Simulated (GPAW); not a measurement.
# Dielectric function and optical constants of Ge

Aim: the dielectric function of Ge, and the optical constants that follow from it.

Main program and level: GPAW 26.7.0; DFT, PBE, plane-wave PAW (GPAW data sets), scalar-relativistic, RPA, optical limit.

## Step 1: Set-up

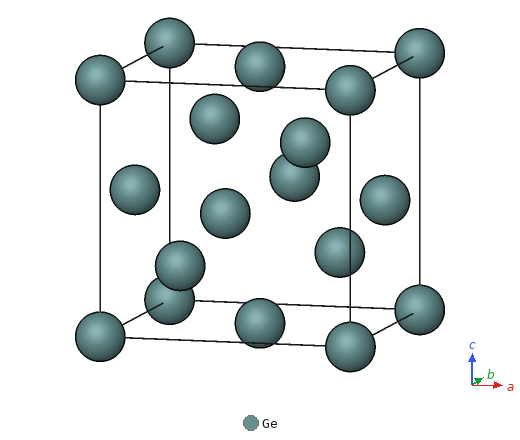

The cell as given, slightly off an axis (germanium teal). This picture shows the conventional cell, with its axes. Some periodic images of atoms are drawn too.

As a file:

```cif
data_structure
_symmetry_space_group_name_H-M 'P 1'
_symmetry_Int_Tables_number 1
_cell_length_a 4.0007
_cell_length_b 4.0007
_cell_length_c 4.0007
_cell_angle_alpha 60.000
_cell_angle_beta 60.000
_cell_angle_gamma 60.000
_cell_volume 45.28
loop_
_atom_site_label
_atom_site_type_symbol
_atom_site_fract_x
_atom_site_fract_y
_atom_site_fract_z
_atom_site_occupancy
Ge1 Ge 0.75000 0.75000 0.75000 1
Ge2 Ge 0.50000 0.50000 0.50000 1
```

## Step 2: Ground state

The self-consistent density comes first; it also tells whether there is a gap, which decides the occupations and the need for a Drude term.

This step: DFT, PBE, plane-wave PAW (GPAW data sets), scalar-relativistic, ground state (GPAW 26.7.0).

Input file gs.py:

```python
from ase import Atoms
from ase.dft.bandgap import bandgap
from gpaw import GPAW, PW, FermiDirac

atoms = Atoms(['Ge', 'Ge'],
              cell=[[0.000000000000, 2.828910000000, 2.828910000000],
                    [2.828910000000, 0.000000000000, 2.828910000000],
                    [2.828910000000, 2.828910000000, 0.000000000000]],
              scaled_positions=[[0.750000000000, 0.750000000000, 0.750000000000],
                                [0.500000000000, 0.500000000000, 0.500000000000]],
              pbc=[True, True, True])
atoms.calc = GPAW(mode=PW(500), xc='PBE', kpts={'size': (7, 7, 7), 'gamma': True},
                  occupations=FermiDirac(0.05), maxiter=150, txt='gs.txt')
print('energy (eV)', atoms.get_potential_energy())
print('Fermi level (eV)', atoms.calc.get_fermi_level())
print('valence electrons', atoms.calc.get_number_of_electrons())
print('gap (eV)', bandgap(atoms.calc, output=None)[0])
print('direct gap (eV)', bandgap(atoms.calc, direct=True, output=None)[0])
atoms.calc.write('gs.gpw')
```

Started as:

```
OMP_NUM_THREADS=1 python gs.py
```

Numbers of over 12 decimals in the logs are rounded to 6 here.

What it wrote:

```text
__  _  _
 | _ |_)|_||  |
 |__||  | ||/\| - 26.7.0

Versions:
  Python: 3.12.14
  ASE:    3.29.0
  Numpy:  2.5.5
  Scipy:  1.18.1
  Libxc:  7.0.0

Input parameters:
  mode=PW(ecut=500.0),
  kpts=MonkhorstPack(size=(7, 7, 7), gamma=True),
  maxiter=150,
  occupations=Occupations(name='fermi-dirac', width=0.05, fixmagmom=False),
  xc=XC(name='PBE')

Diagonalizing LCAO Hamiltonian
Converting LCAO to pw mode

           Ge

       Ge

Atoms  # Å, Bohr magnetons
|   | symbol |        x |        y |        z |    initial magnetic moments |
| 0 |     Ge | 4.243365 | 4.243365 | 4.243365 | ( 0.0000,  0.0000,  0.0000) |
| 1 |     Ge | 2.828910 | 2.828910 | 2.828910 | ( 0.0000,  0.0000,  0.0000) |

Unit cell  # Å
| periodic |        x |        y |        z |  lengths |    angles |
|      yes | 0.000000 | 2.828910 | 2.828910 | 4.000683 | 60.000000 |
|      yes | 2.828910 | 0.000000 | 2.828910 | 4.000683 | 60.000000 |
|      yes | 2.828910 | 2.828910 | 0.000000 | 4.000683 | 60.000000 |

Number of symmetries: 24
Symmetry operations  # r_c * U_cc + t_c -> r_c
|    | kind |            matrix            |
|  0 |  E   |  1, 0, 0,  0, 1, 0,  0, 0, 1 |
|  1 |  σ   |  1, 0, 0,  0, 0, 1,  0, 1, 0 |
|  2 |  σ   |  1, 0,-1,  0, 1,-1,  0, 0,-1 |
|  3 |  C3  |  1, 0,-1,  0, 0,-1,  0, 1,-1 |
|  4 |  C3  |  1,-1, 0,  0,-1, 1,  0,-1, 0 |
|  5 |  σ   |  1,-1, 0,  0,-1, 0,  0,-1, 1 |
|  6 |  σ   |  0, 1, 0,  1, 0, 0,  0, 0, 1 |
|  7 |  C3  |  0, 1, 0,  0, 0, 1,  1, 0, 0 |
|  8 |  C2  |  0, 1,-1,  1, 0,-1,  0, 0,-1 |
|  9 |  S4  |  0, 1,-1,  0, 0,-1,  1, 0,-1 |
| 10 |  C3  |  0, 0, 1,  1, 0, 0,  0, 1, 0 |
| 11 |  σ   |  0, 0, 1,  0, 1, 0,  1, 0, 0 |
| 12 |  S4  |  0, 0,-1,  1, 0,-1,  0, 1,-1 |
| 13 |  C3  |  0, 0,-1,  0, 1,-1,  1, 0,-1 |
| 14 |  S4  |  0,-1, 1,  1,-1, 0,  0,-1, 0 |
| 15 |  C2  |  0,-1, 1,  0,-1, 0,  1,-1, 0 |
| 16 |  C3  |  0,-1, 0,  1,-1, 0,  0,-1, 1 |
| 17 |  S4  |  0,-1, 0,  0,-1, 1,  1,-1, 0 |
| 18 |  S4  | -1, 1, 0, -1, 0, 1, -1, 0, 0 |
| 19 |  C3  | -1, 1, 0, -1, 0, 0, -1, 0, 1 |
| 20 |  C3  | -1, 0, 1, -1, 1, 0, -1, 0, 0 |
| 21 |  S4  | -1, 0, 1, -1, 0, 0, -1, 1, 0 |
| 22 |  σ   | -1, 0, 0, -1, 1, 0, -1, 0, 1 |
| 23 |  C2  | -1, 0, 0, -1, 0, 1, -1, 1, 0 |

BZ-sampling:
  Number of BZ points: 343
  Number of IBZ points: 20

  Monkhorst-Pack size: [7, 7, 7]
  Monkhorst-Pack shift: [0, 0, 0]

K-points  # in reciprocal-cell coordinates
|     |                                coordinates |     weight |
|   0 | (  0.00000000,   0.00000000,   0.00000000) | 0.00291545 |
|   1 | (  0.14285714,   0.14285714,   0.00000000) | 0.01749271 |
|   2 | (  0.14285714,   0.14285714,   0.14285714) | 0.02332362 |
|   3 | (  0.28571429,   0.14285714,   0.14285714) | 0.03498542 |
|   4 | (  0.28571429,   0.28571429,   0.00000000) | 0.01749271 |
|   5 | (  0.28571429,   0.28571429,   0.14285714) | 0.06997085 |
|   6 | (  0.28571429,   0.28571429,   0.28571429) | 0.02332362 |
|   7 | (  0.42857143,  -0.28571429,  -0.28571429) | 0.03498542 |
|   8 | (  0.42857143,   0.28571429,  -0.42857143) | 0.13994169 |
|   9 | (  0.42857143,   0.28571429,  -0.28571429) | 0.06997085 |
| ... |                                            |            |
|  19 | (  0.42857143,   0.42857143,   0.42857143) | 0.02332362 |

Plane wave coefficients: 1173
Cutoff: 500.0 eV

Spin-components: 1 (collinear spins)
Bands:           8
Projectors:      10
Spin-degeneracy: 2
Datatype:        complex128

Parallelization:
  kpt:    1
  domain: 1
  band:   1

Density:
  Valence electrons: 8.0
  Components: 1
  Grid points: [21 21 21]
  Charge: 0.0  # |e|

Potential:
  Grid points: [21 21 21]

species:
  Ge:
    name:    Germanium
    id:
    Z:       32.0
    valence: 4
    core:    28
    charge:  0.0  # [|e|]
    compensation charges:
      type: gauss
      rc: 0.32  # [Å]
      lmax: 2
    cutoffs:
      filter: 1.77  # [Å]
      core: 3.42  # [Å]
    projectors
    | kind |    occ | energy [eV] | rcut [Å] |
    |   4s |  2.000 |     -11.726 |    1.005 |
    |   4p |  2.000 |      -3.896 |    1.005 |
    |    s |        |      15.485 |    1.005 |
    |    p |        |      23.315 |    1.005 |
    |    d |        |       0.000 |    1.005 |

    Using partial waves for Ge as LCAO basis

Reference energy: -114195.275705  # eV

eigensolver:
  PPCG
  Converge bands: occupied
  niter=2

density mixing:
  MSR1-Mixer
  Pratt-step length: 0.05
  Maximum mixing coefficient: 0.75
  Old densities: 10
  SVD Regularization: 0.005
  Good broyden scale: 1.0
  Trust region scale: 1.0
  Backstep threshold: 4.0
  History deletion threshold: 6.0
  Fourier metric: weight=20.0, sigma=0.015

occupation numbers:
  Fermi-Dirac:
    width: 0.0500  # eV

poisson solver:
  ecut: 4000.0  # eV

xc functional:
  name: PBE with 2 nearest neighbor stencil

convergence criteria:
- Maximum [total energy] change in last 3 cyles: 0.0005 eV / valence electron
- Maximum integral of absolute [dens]ity change: 0.0001 electrons / valence electron
- Maximum integral of absolute [eigenst]ate change: 4e-08 eV^2 / valence electron
maximum number of iterations: 150

SCF iterations
|iter     |      energy | eigst |  dens |
|iter:   1||   -9.017308 | -0.45 |       |
|iter:   2||   -9.014612 | -2.67 | -0.91 |
|iter:   3||   -8.982717 | -2.56 | -0.93 |
|iter:   4||   -8.982924 | -3.44 | -1.53 |
|iter:   5||   -8.983048c| -4.92 | -2.45 |
|iter:   6||   -8.983057c| -6.43 | -3.13 |
|iter:   7||   -8.983057c| -7.55c| -3.74 |
|iter:   8||   -8.983057c| -7.94c| -4.86c|

Converged in 8 steps
SCF loop duration: 1.999 s (0.250 s/step)
Energy contributions relative to reference atoms: (reference = -114195.275705)

Energy contributions:
  Kinetic:          26.169319
  Coulomb:         -23.332798
  Zero:              0.007863
  External:          0.000000
  Xc:              -11.826969
  Entropy:          -0.000943
  Spinorbit:         0.000000
  ----------------------------
  Free energy:      -8.983529
  Extrapolated:     -8.983057

dipole moment: (3.698196, 3.698196, 3.698196)  # |e|*Ang

Fermi level: 6.050
Eigenvalues  # (at kpt = [0.000, 0.000, 0.000])
| band index |      eig [eV] | occ [0-2] |
|          0 |        -6.775 |     2.000 |
|          1 |         5.982 |     1.592 |
|          2 |         5.982 |     1.592 |
|          3 |         5.982 |     1.592 |
|          4 |         6.073 |     0.772 |
|          5 |         8.539 |     0.000 |
|          6 |         8.539 |     0.000 |
|          7 |         8.539 |     0.000 |

Gap: 0.091 eV
Transition (v -> c):
  (s=0, k=0, n=3, [0.00, 0.00, 0.00]) -> (s=0, k=0, n=4, [0.00, 0.00, 0.00])
No difference between direct/indirect transitions

--- standard output ---
energy (eV) -8.983057
Fermi level (eV) 6.049810
valence electrons 8.0
gap (eV) 0.091247
direct gap (eV) 0.091247
```

Wall time 3.1 s (1 thread of Intel Xeon 6975P-C (Granite Rapids), shared host); peak memory 0.13 GiB.

This step gave:

* energy: -8.983 eV
* Fermi energy: 6.050 eV
* electrons: 8

The gap, 0.09 eV, is so small that the occupations stay smeared, and the carriers that the smearing makes get a Drude term.

## Step 3: Bands for the response

At the fixed density, many empty bands are solved on the mesh of the response, since the spectrum sums over them.

This step: DFT, PBE, plane-wave PAW (GPAW data sets), scalar-relativistic, bands at fixed density (GPAW 26.7.0).

Input file nscf.py:

```python
from ase.dft.bandgap import bandgap
from gpaw import GPAW, FermiDirac

calc = GPAW('gs.gpw').fixed_density(kpts={'size': (11, 11, 11), 'gamma': True}, nbands=33, convergence={'bands': 27},
                                    occupations=FermiDirac(0.05), txt='nscf.txt')
print('gap (eV)', bandgap(calc, output=None)[0])
print('direct gap (eV)', bandgap(calc, direct=True, output=None)[0])
print('top band over the Fermi level (eV)', min(calc.get_eigenvalues(kpt=k)[26] for k in range(len(calc.get_ibz_k_points()))) - calc.get_fermi_level())
calc.write('full.gpw', mode='all')
```

Started as:

```
OMP_NUM_THREADS=1 python nscf.py
```

What it wrote:

```text
Diagonalizing LCAO Hamiltonian
Converting LCAO to pw mode
convergence criteria:
- Maximum integral of absolute [eigenst]ate change: 4e-08 eV^2 / valence electron
maximum number of iterations: 150

SCF iterations
|iter     |      energy | eigst |  dens |
|iter:   1||             | +3.49 |       |
|iter:   2||             | +1.86 |       |
|iter:   3||             | -0.26 |       |
|iter:   4||             | -1.74 |       |
|iter:   5||             | -3.30 |       |
|iter:   6||             | -4.53 |       |
|iter:   7||             | -5.99 |       |
|iter:   8||             | -7.05 |       |
|iter:   9||             | -7.57c|       |
SCF steps: 9
  __  _  _
 | _ |_)|_||  |
 |__||  | ||/\| - 26.7.0

Versions:
  Python: 3.12.14
  ASE:    3.29.0
  Numpy:  2.5.5
  Scipy:  1.18.1
  Libxc:  7.0.0

Input parameters:
  mode=PW(ecut=500.0),
  convergence={'bands': 27},
  gpts=array([21, 21, 21]),
  kpts=MonkhorstPack(size=(11, 11, 11), gamma=True),
  maxiter=150,
  nbands=33,
  occupations=Occupations(name='fermi-dirac', width=0.05, fixmagmom=False),
  parallel={},
  xc=XC(name='PBE')

--- standard output ---
gap (eV) 0.091247
direct gap (eV) 0.091247
top band over the Fermi level (eV) 27.262878
```

Wall time 25 s (1 thread); peak memory 0.18 GiB.

## Step 4: Dielectric function, RPA

Transitions between filled and empty bands, summed over the zone, give the optical response, so mesh, band count and broadening shape it.

The induced potential is part of this response.

This step: DFT, PBE, plane-wave PAW (GPAW data sets), scalar-relativistic, RPA, optical limit (GPAW 26.7.0).

Input file df.py:

```python
from gpaw.response.df import DielectricFunction

df = DielectricFunction('full.gpw', frequencies={'type': 'nonlinear', 'domega0': 0.03, 'omega2': 8},
                        ecut=50,
                        eta=0.15,
                        nbands=27,
                        rate=0.1,
                        txt='df.txt')
for direction in ['x', 'z']:
    df.get_dielectric_function(xc='RPA', direction=direction, filename=f'df_{direction}.csv')
```

Started as:

```
OMP_NUM_THREADS=1 python df.py
```

What it wrote:

```text
Using integrator: PointIntegrator
NonLinearFrequencyDescriptor(from 0.000 to 45.517 eV, 453 points)
Nonperiodic BCs:  [False False False]
Using integrator: PointIntegrator
NonLinearFrequencyDescriptor(from 0.000 to 45.517 eV, 453 points)
Nonperiodic BCs:  [False False False]
Using integrator: PointIntegrator

Calculating chi0 body with:
    Ground state adapter containing:
    Number of spins: 1
    Number of kpoints: 1331
    Number of irreducible kpoints: 56
    Number of completely occupied states: 1
    Number of partially occupied states: 5

    Linear response parametrization:
    q_c: [0.0, 0.0, 0.0]
    Number of frequency points: 453
    Planewave cutoff: 50.0
    Number of bands: 27
    Number of planewaves: 27
    Broadening (eta): 0.15

Integrating chi0 body.

Symmetries of q_c:
    Direct symmetries (Uq -> q): 24
    Indirect symmetries (TUq -> q): 24
In total 48 allowed symmetries.

56 groups of equivalent kpoints. 95.792637% reduction.

Integral kind: spectral function

Calculating chi0 optical extensions with:
    Ground state adapter containing:
    Number of spins: 1
    Number of kpoints: 1331
    Number of irreducible kpoints: 56
    Number of completely occupied states: 1
    Number of partially occupied states: 5

    Linear response parametrization:
    Number of frequency points: 453
    Planewave cutoff: 50.0
    Number of bands: 27
    Number of planewaves: 27
    Broadening (eta): 0.15
Integrating chi0 head and wings.

Symmetries of q_c:
    Direct symmetries (Uq -> q): 24
    Indirect symmetries (TUq -> q): 24
In total 48 allowed symmetries.

56 groups of equivalent kpoints. 95.792637% reduction.

Integral kind: spectral function wings

Calculating drude chi0 with:
    Number of frequency points:453
    Plasma frequency decay rate: 0.1 eV

    Ground state adapter containing:
    Number of spins: 1
    Number of kpoints: 1331
    Number of irreducible kpoints: 56
    Number of completely occupied states: 1
    Number of partially occupied states: 5

Symmetries of q_c:
    Direct symmetries (Uq -> q): 24
    Indirect symmetries (TUq -> q): 24
In total 48 allowed symmetries.

56 groups of equivalent kpoints. 95.792637% reduction.

Integral kind: intraband
Plasma frequency:
[[0.21-0.j 0.  -0.j 0.  +0.j]
 [0.  -0.j 0.21-0.j 0.  +0.j]
 [0.  +0.j 0.  +0.j 0.21-0.j]]
```

The job ended after 4 s (1 thread; peak memory 0.18 GiB).

The Im ε, E ∥ x or z has structure finer than the step of the table below, so its rows give means over 1 eV, whole bins alone (the curve runs from 0.305 to 14.0 eV). Peaks (eV: height): 1.6: 29.3, 3.8: 30.1, 4.7: 16.8.

Sum at mesh points, not converged in k. Table of Im ε, E ∥ x or z by photon energy; means over each step:

```tsv
photon energy (eV)	Im ε, E ∥ x or z
1	9.37
2	17.1
3	16.4
4	18.7
5	12.2
6	4.74
7	3.25
8	1.95
9	1.59
10	1.07
11	0.863
12	0.618
13	0.499
```

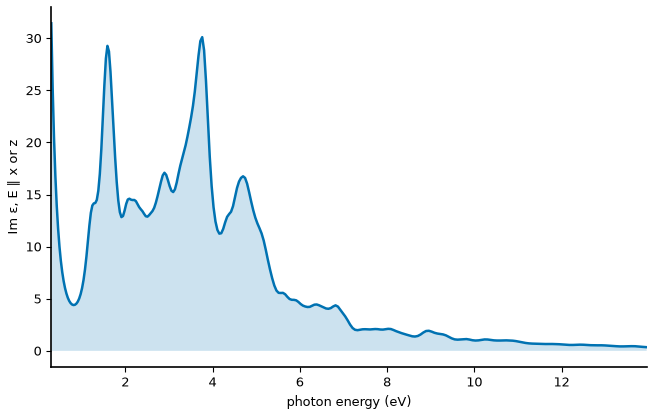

Im ε, E ∥ x or z, plotted against photon energy.

Values under 1 per cm are given as 1; sum at mesh points, not converged in k. Table of absorption coefficient, E ∥ x or z by photon energy:

```tsv
photon energy (eV)	absorption coefficient, E ∥ x or z (1/cm)
1.01	62624
1.99	3.6e5
3.02	6.6e5
3.98	1.5e6
4.98	1.7e6
6.02	1.5e6
6.99	1.6e6
8.03	1.4e6
9.02	1.4e6
10.03	1.3e6
11.03	1.3e6
12.02	1.2e6
13.00	1.1e6
```

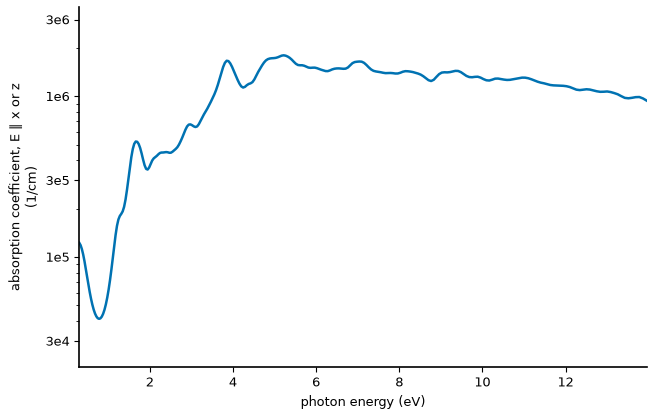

Absorption coefficient, E ∥ x or z against photon energy.

The Im ε, E ∥ x or z has structure finer than the step of the table below, so its rows give means over 1 eV, whole bins alone (the curve runs from 0.305 to 14.0 eV). Peaks (eV: height): without local fields 1.6: 29.8, 3.7: 33.4, 4.7: 18.6; with local fields 1.6: 29.3, 3.8: 30.1, 4.7: 16.8.

Sum at mesh points, not converged in k. The Im ε, E ∥ x or z by photon energy; means over each step:

```tsv
photon energy (eV)	without local fields	with local fields
1	9.64	9.37
2	17.6	17.1
3	18.4	16.4
4	20.8	18.7
5	12.8	12.2
6	5.12	4.74
7	3.27	3.25
8	2.11	1.95
9	1.67	1.59
10	1.10	1.07
11	0.831	0.863
12	0.606	0.618
13	0.446	0.499
```

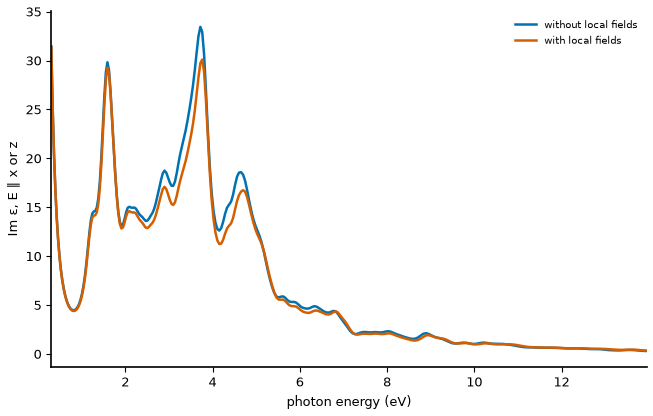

Im ε, E ∥ x or z, plotted against photon energy.

The reflectivity at normal incidence, E ∥ x or z has structure finer than the step of the table below, so its rows give means over 1 eV, whole bins alone (the curve runs from 0.305 to 14.0 eV). Peaks (eV: height): 1.6: 55.1, 3.9: 65.7, 5.4: 69.8, 7.2: 70.2, 9.5: 60.6, 11.2: 56.0.

Sum at mesh points, not converged in k. Table of reflectivity at normal incidence, E ∥ x or z by photon energy; means over each step:

```tsv
photon energy (eV)	reflectivity at normal incidence, E ∥ x or z (%)
1	43.4
2	45.4
3	45.1
4	55.9
5	62.1
6	61.3
7	62.4
8	58.8
9	53.7
10	54.5
11	52.9
12	50.4
13	47.2
```

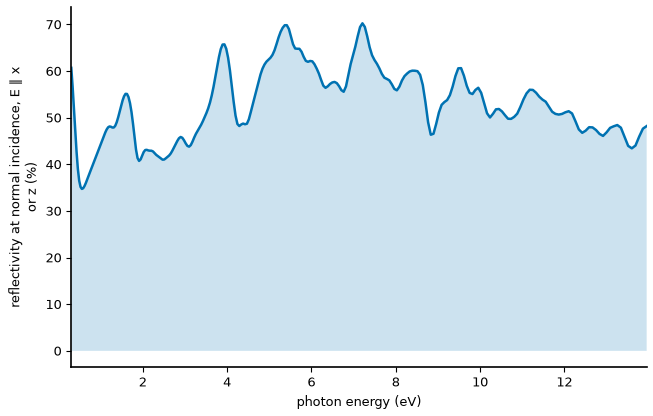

Reflectivity at normal incidence, E ∥ x or z, plotted against photon energy.

Sum at mesh points, not converged in k. The loss function −Im 1/ε at q → 0, E ∥ x or z by energy loss; read off at these points:

```tsv
energy loss (eV)	loss function −Im 1/ε at q → 0, E ∥ x or z
1	0.00988
2	0.0444
3	0.0480
4	0.0488
5	0.0557
6	0.0950
7	0.100
8	0.190
9	0.256
10	0.320
11	0.390
12	0.607
13	0.893
```

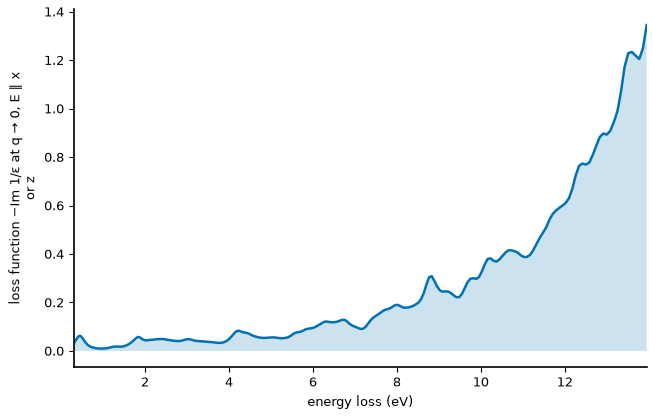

Loss function −Im 1/ε at q → 0, E ∥ x or z against energy loss.

From ε follow the optical constants at some laser and lamp lines:

```tsv
wavelength (nm)	n	k	R (%)	1/α
1550	4.33	0.510	39.5	242 nm
1064	5.24	1.095	47.8	77 nm
800	5.33	2.592	54.4	25 nm
532	3.63	1.891	42.0	22 nm
450	3.95	1.912	43.9	19 nm
365	4.05	2.467	48.7	12 nm
308	1.96	3.504	62.8	7.0 nm
```

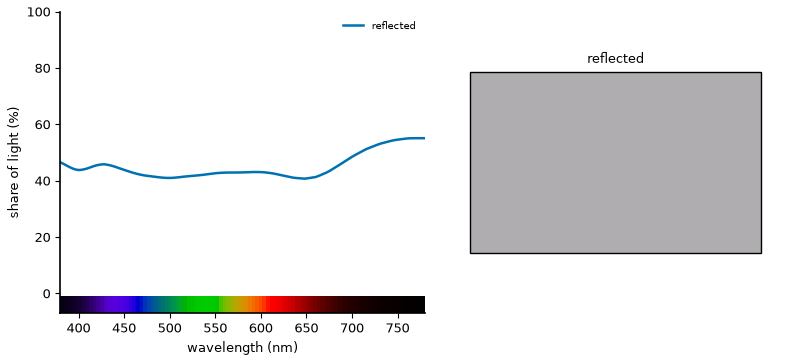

Light reflected across the visible range, with the colour that it makes of daylight (sRGB).

A polished face would reflect 42 % of daylight and look light grey (CIE x = 0.312, y = 0.325 under D65).

## Step 5: What came out

**Reading.** At this level (PBE, RPA) Ge is a semimetal or has a tiny gap, with few carriers whose number hangs on mesh and smearing,. The mesh is too coarse to trust the carriers' weight, the reflectivity or the colour to better than tens of per cent. A polished face would reflect 42 % of daylight and look light grey (CIE x = 0.312, y = 0.325 under D65). The carriers' damping of 0.1 eV is typed, not computed; it shapes the response at the lowest energies. The gap is so small that the smearing puts carriers across it; at a true gap they would be absent, and excitons are missing too. GPAW's carrier term has the form −ωp²/(ω + i·rate)², which damps like twice the rate and fails at low energy, so the curves leave the lowest energies out. The sum runs over mesh points 0.17 Å⁻¹ apart with no interpolation, so peaks are partly noise of the mesh, and the Drude plasma energy, a sum over the Fermi surface, isn't converged.

[Machine, clock and banner lines and Python warnings are left out of the logs.]

[Logs are printed without paths, hosts, clocks, repeated set-up lines and the standing remarks that a program may print on its own settings, such as how far it seeks lower states.]

[Hosts, paths, dates, database ids (printed as entryN), source tags and the programs' standing remarks are cut or masked in the printed files.]
